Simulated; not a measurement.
Single-point calculation, with input and output: C$_{2}$H$_{4}$BS (charge −1)

System: C$_{2}$H$_{4}$BS, charge −1.
Method: RKS r2SCAN-D4/def2-TZVPPD.

The geometry comes from this level: PBE0-D4/def2-TZVPD.

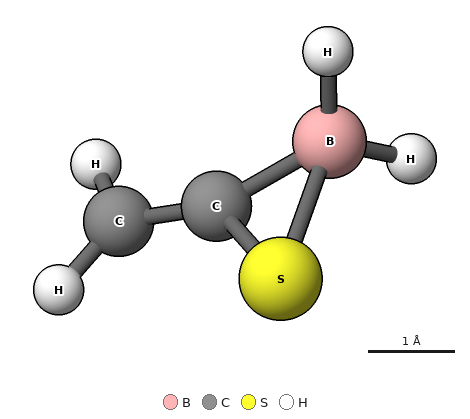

**Figure 1.** The structure as given in the input (ball-and-stick view, seen at a tilt). Bond lengths as drawn: B–C 1.54 Å, B–H 1.21 Å, B–S 2.02 Å, C–C 1.33 Å, C–H 1.09 Å and C–S 1.75 Å.

Input file:
```yaml
crystal:
  periodic: [false, false, false]
  atoms:
    - {symbol: B, position_ang: [0.432015, 1.256042, 0.048020]}
    - {symbol: C, position_ang: [0.073432, -0.235960, -0.094051]}
    - {symbol: C, position_ang: [-0.736828, -1.273034, 0.114893]}
    - {symbol: S, position_ang: [1.619211, -0.066508, -0.903637]}
    - {symbol: H, position_ang: [-0.093942, 2.069422, -0.682136]}
    - {symbol: H, position_ang: [0.882686, 1.665573, 1.097092]}
    - {symbol: H, position_ang: [-1.670354, -1.139079, 0.657876]}
    - {symbol: H, position_ang: [-0.506218, -2.276459, -0.238057]}
basis:
  gaussian: {orbitals: "def2-TZVPPD.json"}
total_charge: -1
hamiltonian: {xc: r2scan, dispersion: d4}
```

Machine: 2 threads of Arm Neoverse V2, 95 GiB of memory available, shared host.

Launch command:
```bash
dft run in.yaml --threads 2 --pin off --events-out ev --progress --plain --max-ram 4352MiB
```

The program's output:
```
Functional definition: r2SCAN
  name "r2SCAN"
  cite "Furness, Kaplan, Ning, Perdew & Sun, J. Phys. Chem. Lett. 11, 8208 (2020) doi:10.1021/acs.jpclett.0c02405"
  cite "Furness, Kaplan, Ning, Perdew & Sun, J. Phys. Chem. Lett. 11, 9248 (2020) doi:10.1021/acs.jpclett.0c03077"
  parent r2scan
  parameter k0 = 0.174
  parameter k1 = 0.065
  parameter a1 = 4.9479
  exchange = r2scan_x(k0 = k0, k1 = k1, a1 = a1)
  correlation = r2scan_c
1067 factors; their error is unknown
mean field evaluation 1: about -13643.1591 eV, gradient 5.2e1 eV
mean field evaluation 2: about -13622.5697 eV, gradient 9.7e1 eV
mean field evaluation 4: about -13650.2936 eV, gradient 8.3e0 eV
mean field evaluation 8: about -13650.4698 eV, gradient 2.3e-1 eV
mean field evaluation 16: about -13650.4405 eV, gradient 2.3e-4 eV
mean field -13650.44054372 eV, -501.6444373810 hartree, gradient 3.0e-5 eV, S^2 0.000000; 0 other end points of the search recorded, 0 dependent functions left out
reference -13650.44056493 eV, -501.6444381601 hartree; 19, 19 occupied and 211, 211 virtual orbitals, 1067 factors
Total energy: -13650.48599274 eV, -501.6461076015 hartree
```

Key numbers:

| quantity | value |
| --- | --- |
| outcome | converged |
| total energy | −13650.4860 eV |
| mean-field energy | −13650.4406 eV |
| dispersion energy | −0.0454 eV |
| SCF solution under orbital rotations | stable |
| wall time | 6.5 s (CPU time 12 s) |
| peak memory | 0.28 GiB |
